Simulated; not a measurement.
# Zone-centre vibrations of GaN

GaN in the hexagonal space group P6₃mc, a = 3.183 Å and c = 5.184 Å. The modes were computed with r²SCAN by linear response, at the computed lattice constants. Each line is drawn with a width of 6 cm⁻¹, chosen for the plot; the lines are those of transverse modes, and the longitudinal ones of polar modes lie higher.

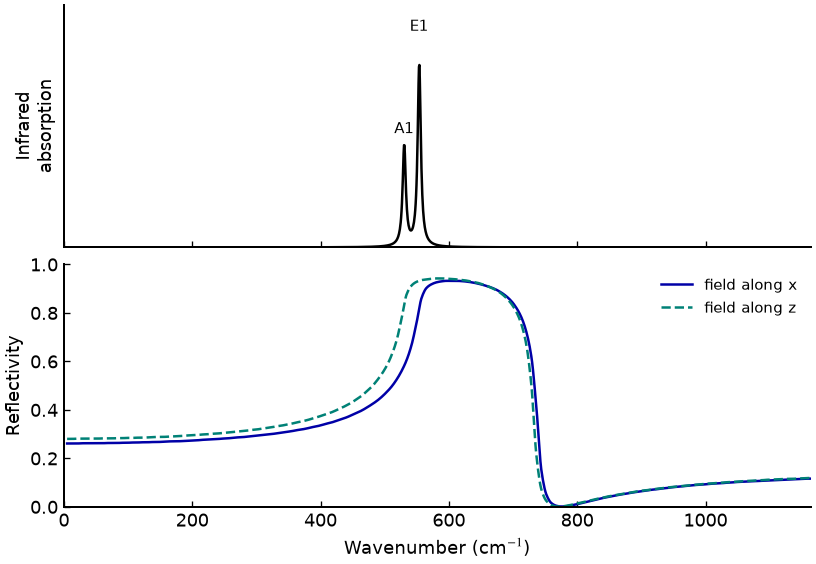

**At which wavenumber is the strongest infrared line?** 553.8 cm⁻¹.

**How many lines does the infrared spectrum show, counting those above 3 % of the strongest?** Two, although there are 9 optical modes at the zone centre.

| frequency (cm⁻¹) | modes | infrared (strongest = 100) |
| --- | --- | --- |
| 142.5 | 2 | 0 |
| 335.5 | 1 | 0 |
| 530.4 | 1 | 55 |
| 553.8 | 2 | 100 |
| 563.7 | 2 | 0 |
| 696.5 | 1 | 0 |

With the field along x more than 80 % of the light is reflected from about 555 to 710 cm⁻¹: the reststrahlen band. The reflectivity treats each mode as an oscillator whose damping is assumed to be 2 % of its frequency.

The run (DFPT phonons, r2SCAN, GaN, 4 atoms, k-mesh 9×9×6, cutoff 500 eV) took 1.9 min on 4 threads of Intel Xeon Platinum 8488C (Sapphire Rapids), shared host.
